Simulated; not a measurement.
# InP: single-point calculation

- system: InP (F-43m, 2 atoms in the cell)
- method: DFT PBE, scalar-relativistic, plane waves, PAW, no spin polarisation

The structure derives from a Materials Project entry. Figures and captions count atoms from 1; the log counts them from 0 in places.

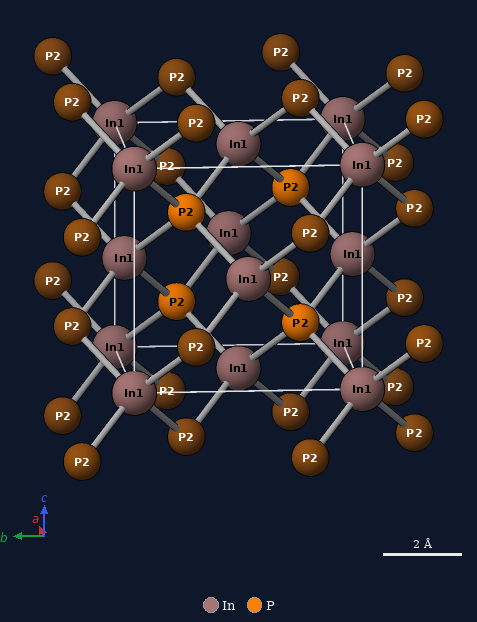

*The input geometry (ball-and-stick view of the cell 4 times as large as that of the calculation, set on its symmetry axes, seen at an oblique angle; neighbours outside the cell are drawn fainter; atoms are numbered from 1 in the order of the input).*

Near neighbours in the crystal (not all of them lie inside the picture): In has 4 P at 2.56 Å; P has 4 In at 2.56 Å.

## Input
```yaml
crystal:
  lattice:
    - [0.0, 2.95197639, 2.95197639]
    - [2.95197639, 0.0, 2.95197639]
    - [2.95197639, 2.95197639, 0.0]
  atoms:
    - { symbol: In, position: [0.0, 0.0, 0.0] }
    - { symbol: P, position: [0.75, 0.75, 0.75] }
basis:
  ecutwfc: 420
kpoints:
  mp_grid: { grid: [6, 6, 6] }
hamiltonian:
  xc: pbe
scf:
  occupations: { method: gaussian, width: 0.1 }
output:
  forces: true
  stress: true
  eigenvalues: true
```

Machine: 8 threads of Intel Xeon @ 2.50GHz (Skylake/Cascade Lake), 189 GiB of memory available, shared host.

Launch command:
```bash
dft run input.yaml --threads 8 --pin off --max-ram 20480MiB --backend cpu --events-out ev --progress --plain --runs-dir out
```

## Log
```
Engine: dft, x86_64-unknown-linux-gnu
Pseudopotentials: kind: paw
Pseudopotential: In, paw, valence charge 13, recommended cutoff 420 eV (normal), In.paw
Pseudopotential: P, paw, valence charge 5, recommended cutoff 420 eV (normal), P.paw
Functional definition: PBE
  parameter kappa = 0.804
  parameter beta = 0.06672455060314922
  exchange = pbe_x(kappa = kappa, mu = beta*pi^2/3)
  correlation = pbe_c(beta = beta)
Crystal: 2 atoms, lattice volume = 51.448 Å³
Basis set: ecut = 420 eV, 965 PW (Γ), exchange–correlation on 60×60×60 points (8 copies of the dense FFT grid, shifted against one another)
Bands: 13, of which v1, the nominal top of the filled ones, is band 9 counted from 1 (8 counted from 0)
Symmetry: 24 space group operations
Space group: F-43m (ITA 216), of the structure as read, at distance tolerance 3.7e-5 Å
k-points: 16 of 216 (time reversal used)
Non-local potential: In, projectors of the file, l = 0: 2, l = 1: 2, l = 2: 2, l = 3: 2
Non-local potential: P, projectors of the file, l = 0: 2, l = 1: 2, l = 2: 2
PAW form: soft (Blöchl's): semilocal exchange-correlation on the pseudo side does not see the compensation charge
PAW one-centre angular grid: In, 590 points (default); XC on 64 Gauss nodes
PAW one-centre angular grid: P, 110 points (default); XC on 64 Gauss nodes
Initial density: superposition of atomic densities (neutral atoms: chi_scale 0, normalization atom), corrected by the library's trained network
Initial wavefunctions: pseudopotential atomic-orbital guess
Functional: x = pbe(κ = 0.804, μ = 0.2195149727645171), c = pbe(β = 0.06672455060314922)
SCF iter   1: F=—  HF=-6353.990029 eV  |F-HF|=—  |Δ(HF+E_count)|=         —  Δρ=1.75e-3  dr2=3.29e-3  ethr=1.77e-3  ⟨swp⟩=6.2  Hψ=1373  notcnv=0
preconditioner: auto → none  [insulator: Δε(μ)=0.582 eV  Ē_g=14.660 eV  σ=0.100 eV  W_gap=1.00  n_scr=14 (ndim 8)  ℏωp=22.0 eV  f_vac=0.023  D(μ)=0.00/eV (n_scr^D=0)  ε∞_Penn≈3.2]
SCF iter   2: F=—  HF=-6353.988156 eV  |F-HF|=—  |Δ(HF+E_count)|=   1.87e-3  Δρ=1.13e-3  dr2=6.55e-4  ethr=1.83e-5  ⟨swp⟩=2.0  Hψ=480  notcnv=0
SCF iter   3: F=—  HF=-6353.987975 eV  |F-HF|=—  |Δ(HF+E_count)|=   1.81e-4  Δρ=3.50e-4  dr2=6.21e-5  ethr=3.64e-6  ⟨swp⟩=2.0  Hψ=350  notcnv=0
SCF iter   4: F=—  HF=-6353.988020 eV  |F-HF|=—  |Δ(HF+E_count)|=   4.49e-5  Δρ=1.36e-4  dr2=7.00e-6  ethr=3.45e-7  ⟨swp⟩=2.0  Hψ=352  notcnv=0
SCF iter   5: F=—  HF=-6353.988020 eV  |F-HF|=—  |Δ(HF+E_count)|=   3.74e-7  Δρ=4.25e-5  dr2=1.16e-6  ethr=3.89e-8  ⟨swp⟩=2.0  Hψ=357  notcnv=0
SCF iter   6: F=-6353.988020 eV  HF=-6353.988020 eV  |F-HF|=8.13e-9  |Δ(HF+E_count)|=   1.56e-7  Δρ=6.43e-6  dr2=3.27e-8  ethr=5.56e-10  ⟨swp⟩=5.2  Hψ=1172  notcnv=0
SCF 1 converged in 6 iterations: F = -6353.988020 eV  dr2 = 3.27e-8
  greatest PAW one-centre occupation: 0.981 electrons in one spin orbital (limit 2), on the In atom at site 0 (counted from 0), in its partial waves of l = 2
SCF converged after 6 iterations
Free energy (F): -6353.988020 eV
Harris-Foulkes:  -6353.988020 eV  (|F-HF|=8.13e-9)
Internal energy: -6353.988020 eV  (E = F + TS)
E sigma→0 (E₀):  -6353.988020 eV
Entropy (-TS):   -0.000000 eV (-0.000 meV/atom)
Fermi energy:    7.033138 eV
--- Per-component energies (eV) ---
  E_band       = -56.080042
  E_kinetic    = 313.131640
  E_local      = -1411.516166  (includes V_loc(G=0)·N_el)
  E_nonlocal   = 401.407514
  E_hartree    = 556.426779
  E_xc         = -276.388913
  E_vxc        = -159.588468  (∫ρ·V_xc dr)
  E_paw        = -4725.221585  (= ΣΔE_a)
  E_vpaw       = -312.371140  (= ΣTr[D̂ρ^β])
  E_aug_tail   = 0.000029  (compensation charges beyond the density's cutoff)
  E_ewald      = -1211.827319
  E_smearing   = -0.000000  (= −TS)
  E_closure    = -0.000000  (closes the sum)
  Σ components = -6353.988020   (vs F -6353.988020, Δ=0.00e0)
--- Forces (eV/Å), atoms counted from 1 ---
  atom   1  In    -0.00000000     0.00000000     0.00000000
  atom   2  P      0.00000000    -0.00000000     0.00000000
  max |Σ_I F_I| component: 1.30e-16 eV/Å
--- Stress (GPa, compression-positive) ---
        1.771934       0.000000       0.000000
        0.000000       1.771934       0.000000
       -0.000000       0.000000       1.771934
  P = ⅓ Tr σ = 1.7719 GPa (17.719 kbar)
--- Band table (eV; the first three rows and the last of 16) ---
  k-point 0: bands = ["-7.4244", "-7.4244", "-7.4244", "-7.2832", "-7.2832", "-4.6422", "6.7275", "6.7275", "6.7275", "7.3211", "10.8124", "10.8124", "10.8124"]
  k-point 1: bands = ["-7.4533", "-7.4129", "-7.4129", "-7.2828", "-7.2828", "-4.3399", "4.5562", "6.4340", "6.4340", "8.4511", "11.1855", "11.2398", "11.2398"]
  k-point 2: bands = ["-7.5075", "-7.3945", "-7.3945", "-7.2768", "-7.2768", "-3.5621", "2.2364", "5.9766", "5.9766", "8.3272", "11.5804", "11.5804", "12.9257"]
  k-point 15: bands = ["-7.5734", "-7.3574", "-7.3347", "-7.3091", "-7.2629", "-2.3057", "1.1754", "4.0073", "4.0365", "10.0150", "10.3055", "13.4513", "13.7514"]
```

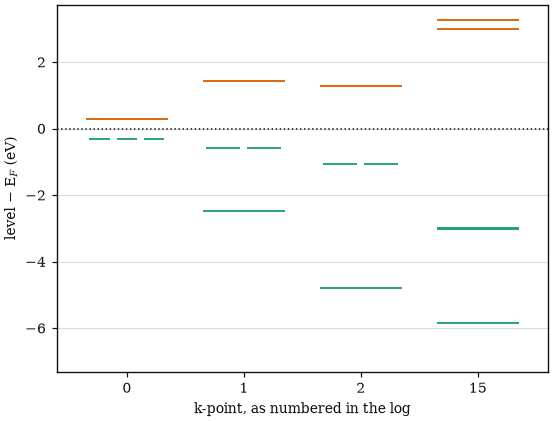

*Kohn–Sham levels near the Fermi level (dotted) at the few k-points that the log prints; levels within 0.02 eV of each other stand side by side.*

Among these points the highest filled and lowest empty levels are 0.59 eV apart, which is the gap on the mesh.

## Results in brief

- outcome: converged
- space group (tolerance 0.01 Å): F-43m (216)
- electrons treated: 18
- free energy: −6353.9880 eV
- Fermi energy: 7.033 eV
- gap on the k-point mesh: 0.59 eV
- pressure: 1.77 GPa
- largest force (length of the vector): under 0.001 eV/Å
- wall time: 1.1 s (CPU time 3.4 s)
- peak memory: 0.37 GiB
